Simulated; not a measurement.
**Single-point calculation, with input and output: C2H2O2S**

System: C2H2O2S, SMILES C=O.O=C=S.
Method: RKS PBE-D4/def2-TZVPPD.

The geometry is a complex of two molecules. The geometry comes from this level: PBE0-D4/def2-TZVP.

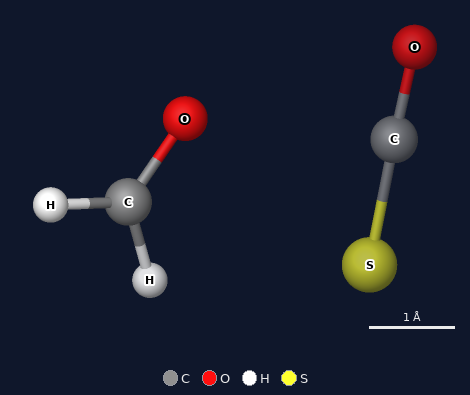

*The structure as given in the input (ball-and-stick view, seen at a tilt).*

**Input**
```yaml
crystal:
  periodic: [false, false, false]
  atoms:
    - {symbol: C, position_ang: [0.076153, -0.054591, -1.596532]}
    - {symbol: O, position_ang: [0.933782, -0.228884, -0.781216]}
    - {symbol: H, position_ang: [-0.965268, 0.188102, -1.305752]}
    - {symbol: H, position_ang: [0.279465, -0.126141, -2.683327]}
    - {symbol: O, position_ang: [1.107421, -0.195108, 2.448166]}
    - {symbol: C, position_ang: [0.024795, 0.044237, 2.144192]}
    - {symbol: S, position_ang: [-1.456349, 0.372384, 1.774370]}
basis:
  gaussian: {orbitals: "def2-TZVPPD.json"}
hamiltonian: {xc: pbe, dispersion: d4}
```

Hardware: 4 threads of Intel Xeon @ 2.50GHz, 15 GiB of memory available, shared host.

Run as:
```bash
dft run in.yaml --threads 4 --pin off --events-out ev --progress --plain --max-ram 9574MiB
```

**The program's output**
```
Functional definition: PBE
  name "PBE"
  cite "Perdew, Burke & Ernzerhof, Phys. Rev. Lett. 77, 3865 (1996) doi:10.1103/PhysRevLett.77.3865"
  parent pbe
  parameter kappa = 0.804
  parameter beta = 0.06672455060314922
  exchange = pbe_x(kappa = kappa, mu = beta*pi^2/3)
  correlation = pbe_c(beta = beta)
1152 factors; their error is unknown
mean field evaluation 1: about -17016.0244 eV, gradient 7.6e1 eV
mean field evaluation 2: about -16910.7172 eV, gradient 2.2e2 eV
mean field evaluation 4: about -17024.3976 eV, gradient 3.8e1 eV
mean field evaluation 8: about -17027.2800 eV, gradient 5.4e-1 eV
mean field evaluation 16: about -17027.2581 eV, gradient 2.5e-4 eV
mean field -17027.25813865 eV, -625.7401951051 hartree, gradient 4.5e-5 eV, S^2 0.000000; 0 other end points of the search recorded, 0 dependent functions left out
reference -17027.25820422 eV, -625.7401975151 hartree; 23, 23 occupied and 216, 216 virtual orbitals, 1152 factors
Total energy: -17027.38015078 eV, -625.7446789682 hartree
```

**Results in brief**

| quantity | value |
| --- | --- |
| outcome | converged |
| total energy | −17027.3802 eV |
| mean-field energy | −17027.2582 eV |
| dispersion energy | −0.1219 eV |
| SCF solution under orbital rotations | stable |
| wall time | 1.7 s (CPU time 5.7 s) |
| peak memory | 0.3 GiB |
